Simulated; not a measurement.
# One crystal, many levels of theory: WO3 (P6/mmm), part 2 of 2

Wanted: a ladder of band gaps for WO3 (P6/mmm), from density functionals to G0W0.

Density functionals, hybrids and G0W0, plane waves, PAW. Known limits of the many-body steps: finite bands, screening cutoff and k mesh; no spin-orbit coupling in G0W0.

So far. Step 5 (PBE0 on the 3×3×4 mesh): Over mesh and listed points the gap is 2.377 eV, from k = (0.000, 0.000, 0.500) to k = Γ. The least direct gap found is 3.266 eV, at k = Γ. PBE0 against HSE06: 2.377 − 1.654 = +0.723 eV, with the same mesh, files and cutoff, and both edges at the same k points. Step 6 (G0W0@LDA, 3×3×4 mesh, 986 empty bands, screening to 180 …): Over 7 of 9 irreducible mesh points the G0W0 gap is 1.274 eV, from k = (0.000, 0.000, -0.500) to k = Γ.

In doubt: masses and optical values from hybrid runs of this build are listed as unsure (steps 7, 8), which bears on the screening that GW takes from such a start.

## Step 7: G0W0@HSE06, 3×3×4 mesh, 986 empty bands, screening to 180 eV

This step: G0W0 on HSE06, plane waves, PAW.

input.yaml

```yaml
crystal:
  lattice:
    - [7.298, 0.0, 0.0]
    - [-3.649, 6.3202533968, 0.0]
    - [0.0, 0.0, 3.899]
  atoms:
    - { symbol: W, position: [0.5, 0.0, 0.0] }
    - { symbol: W, position: [0.5, 0.5, 0.0] }
    - { symbol: W, position: [0.0, 0.5, 0.0] }
    - { symbol: O, position: [0.5, 0.0, 0.5] }
    - { symbol: O, position: [0.5, 0.5, 0.5] }
    - { symbol: O, position: [0.0, 0.5, 0.5] }
    - { symbol: O, position: [0.212, 0.424, 0.0] }
    - { symbol: O, position: [0.788, 0.212, 0.0] }
    - { symbol: O, position: [0.576, 0.788, 0.0] }
    - { symbol: O, position: [0.788, 0.576, 0.0] }
    - { symbol: O, position: [0.212, 0.788, 0.0] }
    - { symbol: O, position: [0.424, 0.212, 0.0] }
kpoints:
  mp_grid: { grid: [3, 3, 4] }
hamiltonian:
  xc: hse06
scf:
  occupations: { method: fixed }
gw:
  n_empty_bands: 986
  ecut_chi: 180.0
  qp_bands: [v4, c4]
  qp_kpoints: band_edges
  screening: { model: contour_deformation }
```

Run with:

```bash
$ dft run input.yaml --threads 3 --pin off --max-ram 92160MiB --backend cuda --events-out ev --progress --plain --runs-dir out --devices 1 --max-vram 13GiB
```

Numbers of over 12 decimals in the logs are rounded to 6 here.

The log of the run:

```text
GPUs: using 1 of 1 available (devices: 1).
[...]
GPU FFT provider: cuFFT
GPU libraries: cuBLAS 13.8.2, cuFFT 12.4.0, cuSOLVER 12.3.4
Crystal: 12 atoms, lattice volume = 179.842 Å³
Basis set: ecut = 420 eV, 3493 PW (Γ)
Bands: 60, of which v1, the nominal top of the filled ones, is band 48 counted from 1 (47 counted from 0)
Symmetry: 24 space group operations
[...]
k-points: 9 of 36
[...]
0    51      5.7104   -15.1347    -4.3181   -19.6464  0.7903     5.9045     5.9040  root
     0    52      7.5110   -16.9149    -4.2125   -21.4629  0.7709     7.8482     7.8465  root
[...]
8    49      7.6491   -16.0236    -4.3530   -20.6445  0.7710     7.9181     7.9169  root
     8    50      9.3286   -16.6324    -4.8731   -21.7426  0.7341     9.5671     9.5657  root
     8    51      9.3286   -16.6324    -4.8731   -21.7426  0.7341     9.5671     9.5657  root
     8    52      9.3423   -16.6465    -5.0004   -21.8949  0.7386     9.5918     9.5903  root
[key lines of the parts left out:]
Free energy (F): -36263.792489 eV
Fermi energy:    3.929306 eV
```

It took 2.6 min on 1 × NVIDIA H100 80GB HBM3 (shared by 6 runs) with 3 threads of AMD EPYC 7R13 (Zen 3), shared host; peak memory 3.7 GiB.

This step gave:

| Quantity | Value |
| --- | --- |
| bands summed | 1034 |
| RPA ε∞ on this mesh (eigenvalues) | 5.188, 5.188, 6.901 |
| plane waves in the screening matrix | 975 |
| G0W0 gap over the corrected points | 1.513 eV |
| k of the valence top | 0, 0, -0.5 |
| k of the conduction bottom | 0, 0, 0 |
| starting gap on the mesh | 1.654 eV |
| Z at the valence top | 0.7217 |
| Z at the conduction bottom | 0.7916 |
| least direct G0W0 gap over the corrected points | 2.490 eV |

Over 7 of 9 irreducible mesh points the G0W0 gap is 1.513 eV, from k = (0.000, 0.000, -0.500) to k = Γ. The HSE06 gap of this run on the mesh is 1.654 eV. The two states that bound the G0W0 gap lie that far apart at the start, so the correction of the gap is 1.513 − 1.654 = −0.141 eV. G0W0@HSE06 against G0W0@LDA with 1034 bands: 1.513 − 1.274 = +0.239 eV, with the same mesh, files and cutoffs, and both edges at the same k points.

## Step 8: G0W0@PBE0, 3×3×4 mesh, 986 empty bands, screening to 180 eV

This step: G0W0 on PBE0, plane waves, PAW.

input.yaml, as its differences from that of step 7:

```diff
@@ -21,3 +21,3 @@
 hamiltonian:
-  xc: hse06
+  xc: pbe0
 scf:
```

The log of the run:

```text
GPUs: using 1 of 1 available (devices: 1).
[...]
GPU FFT provider: cuFFT
GPU libraries: cuBLAS 13.8.2, cuFFT 12.4.0, cuSOLVER 12.3.4
Crystal: 12 atoms, lattice volume = 179.842 Å³
Basis set: ecut = 420 eV, 3493 PW (Γ)
Bands: 60, of which v1, the nominal top of the filled ones, is band 48 counted from 1 (47 counted from 0)
Symmetry: 24 space group operations
[...]
k-points: 9 of 36
[...]
0    51      6.0426   -15.1015    -4.2177   -19.2657  0.8059     5.9892     5.9891  root
     0    52      7.8755   -16.8837    -4.0988   -21.0580  0.7881     7.9511     7.9510  root
[...]
8    49      8.0138   -15.9936    -4.2318   -20.2372  0.7884     8.0255     8.0255  root
     8    50      9.7225   -16.6106    -4.7075   -21.3108  0.7571     9.7152     9.7152  root
     8    51      9.7225   -16.6106    -4.7075   -21.3108  0.7571     9.7152     9.7152  root
     8    52      9.7361   -16.6298    -4.8301   -21.4652  0.7608     9.7414     9.7414  root
[key lines of the parts left out:]
Free energy (F): -36257.131194 eV
Fermi energy:    3.534009 eV
```

The job ended after 2.5 min (1 × NVIDIA H100 80GB HBM3 (shared by 6 runs) with 3 threads; peak memory 3.7 GiB; 3.4 min of CPU time).

Numbers from this step:

* bands summed: 1034
* RPA ε∞ on this mesh (eigenvalues): 4.643, 4.643, 5.843
* plane waves in the screening matrix: 975
* G0W0 gap over the corrected points: 1.743 eV
* k of the valence top: 0, 0, -0.5
* k of the conduction bottom: 0, 0, 0
* starting gap on the mesh: 2.377 eV
* Z at the valence top: 0.7411
* Z at the conduction bottom: 0.8071
* least direct G0W0 gap over the corrected points: 2.733 eV

Over 7 of 9 irreducible mesh points the G0W0 gap is 1.743 eV, from k = (0.000, 0.000, -0.500) to k = Γ. The PBE0 gap of this run on the mesh is 2.377 eV. The two states that bound the G0W0 gap lie that far apart at the start, so the correction of the gap is 1.743 − 2.377 = −0.634 eV. G0W0@PBE0 against G0W0@HSE06 with 1034 bands: 1.743 − 1.513 = +0.230 eV, with the same mesh, files and cutoffs, and both edges at the same k points. The program's warnings for this run: coarse exchange mesh.

## Step 9: The ladder

Each gap is the least one over the points named; times are wall times on shared hosts, not benchmarks. A G0W0 time includes the run's own self-consistent start. Runs with listed points see these and the mesh alone, so an edge that moves elsewhere is missed. Rows marked * are further runs, not shown as steps, whose inputs differ from the G0W0 step on the same start in the columns given; solver thresholds can differ too. Symmetry makes (0.000, 0.000, 0.500) and (0.000, 0.000, -0.500) one point.

```csv
level,mesh,"files, cutoff","bands summed, screening",points,gap (eV),valence top,conduction bottom,least direct gap (eV),time
LDA,6×6×6,"soft_2 PAW, 420 eV",-,mesh and path,0.515,"(0.000, 0.000, 0.500)",Γ,1.402,9.5 s
LDA+SOC,6×6×6,"soft_2 PAW, 420 eV",-,mesh and listed points,0.467,"(0.000, 0.000, 0.500)",Γ,1.332,13 s
HSE06,3×3×4,"soft_2 PAW, 420 eV",-,mesh and listed points,1.654,"(0.000, 0.000, 0.500)",Γ,2.569,33 s
PBE0,3×3×4,"soft_2 PAW, 420 eV",-,mesh and listed points,2.377,"(0.000, 0.000, 0.500)",Γ,3.266,27 s
G0W0@LDA*,3×3×4,"soft_2 PAW, 420 eV","210, 54 eV",7 of 9 irreducible mesh points,1.328,"(0.000, 0.000, -0.500)",Γ,2.266,18 s
G0W0@LDA*,3×3×4,"soft_2 PAW, 420 eV","506, 108 eV",7 of 9 irreducible mesh points,1.219,"(0.000, 0.000, -0.500)",Γ,2.142,25 s
G0W0@LDA,3×3×4,"soft_2 PAW, 420 eV","1034, 180 eV",7 of 9 irreducible mesh points,1.274,"(0.000, 0.000, -0.500)",Γ,2.184,72 s
G0W0@HSE06,3×3×4,"soft_2 PAW, 420 eV","1034, 180 eV",7 of 9 irreducible mesh points,1.513,"(0.000, 0.000, -0.500)",Γ,2.490,2.6 min
G0W0@PBE0,3×3×4,"soft_2 PAW, 420 eV","1034, 180 eV",7 of 9 irreducible mesh points,1.743,"(0.000, 0.000, -0.500)",Γ,2.733,2.5 min
```

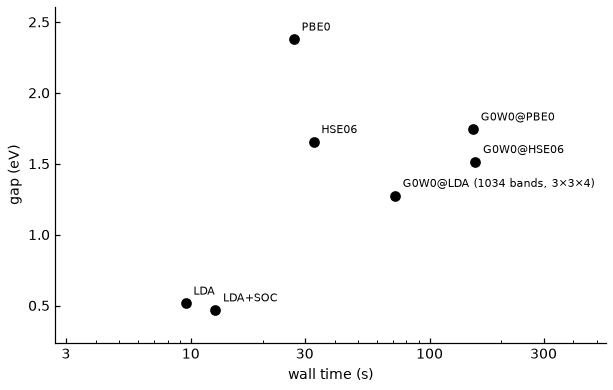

Gap against wall time for the runs shown as steps.

## Step 10: Results

| Quantity | Value |
| --- | --- |
| LDA, over mesh and path | 0.515 eV |
| LDA+SOC, over mesh and listed points | 0.467 eV |
| HSE06, over mesh and listed points | 1.654 eV |
| PBE0, over mesh and listed points | 2.377 eV |
| G0W0@LDA (1034 bands, 3×3×4), over 7 of 9 irreducible mesh points | 1.274 eV |
| G0W0@HSE06, over 7 of 9 irreducible mesh points | 1.513 eV |
| G0W0@PBE0, over 7 of 9 irreducible mesh points | 1.743 eV |
| known limits | finite bands, screening cutoff and k mesh; no spin-orbit coupling in G0W0 |

The rows run from 0.467 eV (LDA+SOC) to 2.377 eV (PBE0). They differ in mesh, bands and screening cutoff of G0W0 and the points over which the gap was sought as well as in level, so only pairs that share these are like for like. LDA+SOC against LDA: 0.467 − 0.515 = −0.048 eV, with the same mesh, set of files (read in its fully relativistic form for the spin-orbit run) and cutoff, and both edges at the same k points. The spin-orbit run sees mesh and listed points alone, so its gap is an upper bound: the coupling can move an edge off these points, and the change over the zone, its sign included where it is small, is not known. PBE0 against HSE06: 2.377 − 1.654 = +0.723 eV, with the same mesh, files and cutoff, and both edges at the same k points. G0W0@HSE06 against G0W0@LDA with 1034 bands: 1.513 − 1.274 = +0.239 eV, with the same mesh, files and cutoffs, and both edges at the same k points. G0W0@PBE0 against G0W0@HSE06 with 1034 bands: 1.743 − 1.513 = +0.230 eV, with the same mesh, files and cutoffs, and both edges at the same k points. G0W0@LDA (1034 bands, 3×3×4) moves the gap of its own start on the mesh by 1.274 − 0.489 = +0.785 eV, between the same two levels. Both edges that LDA shows over mesh and path lie at k points where levels were corrected. Levels at other points were not corrected, so a lower G0W0 gap elsewhere in the zone is not ruled out. G0W0@HSE06 moves the gap of its own start on the mesh by 1.513 − 1.654 = −0.141 eV, between the same two levels. Both edges that HSE06 shows over mesh and listed points lie at k points where levels were corrected. Levels at other points were not corrected, so a lower G0W0 gap elsewhere in the zone is not ruled out. G0W0@PBE0 moves the gap of its own start on the mesh by 1.743 − 2.377 = −0.634 eV, between the same two levels. Both edges that PBE0 shows over mesh and listed points lie at k points where levels were corrected. Levels at other points were not corrected, so a lower G0W0 gap elsewhere in the zone is not ruled out. What spin-orbit coupling does to the G0W0 levels was not computed, so no sum with the G0W0 gap is formed. For G0W0@LDA: from 210 bands and 54 eV to 1034 bands and 180 eV the gap moves by 1.274 − 1.328 = −0.054 eV (rung by rung 1.328, 1.219, 1.274 eV); bands and screening cutoff rise together, so their parts are not told apart. The gap turns back along the series (1.328, 1.219, 1.274 eV), so no line is drawn and the limit is not known. The other G0W0 rows are shown at one basis each (1034 bands), so their distance from the limit is not known here. For G0W0@PBE0: the program's warnings for this run: coarse exchange mesh. The G0W0 runs are scalar-relativistic. No pair of G0W0 runs that differ in the mesh alone is shown (3×3×4 is a supercell whose nearest images lie 16 Å apart), so the error from the mesh is not known here. G0W0@LDA runs of this series with other atomic data on the same mesh, not shown as steps, give 1.329 eV (hard PAW, 930 eV, 1530 bands, screening to 234 eV); where bands and cutoffs differ too, the part of the files is not isolated.

[Paths, hosts, dates, memory and timing lines, banners, echoed tables and standing remarks are left out of the program output.]

[Logs are printed without paths, hosts, clocks, repeated set-up lines and the standing remarks that a program may print on its own settings, such as how far it seeks lower states.]

[Runs of the session that timed out or met a known fault of the program may be left out.]

[Cells called generated may have been cut or substituted from an entry of the Crystallography Open Database or the Materials Project.]

[Hosts, paths, dates, database ids (printed as entryN), source tags and the programs' standing remarks are cut or masked in the printed files.]

[Where an RPA ε∞ is given, it is that of the G0W0 mesh and is not shown converged in it. Names of k-points follow the symmetry that the program found, which can be lower than the space group named. Band edges on a path are those of the sampled points; other points can move an edge, and change direct to indirect where valleys lie close.]

[Hybrid gaps are those of their k-mesh and are not shown converged in it.]
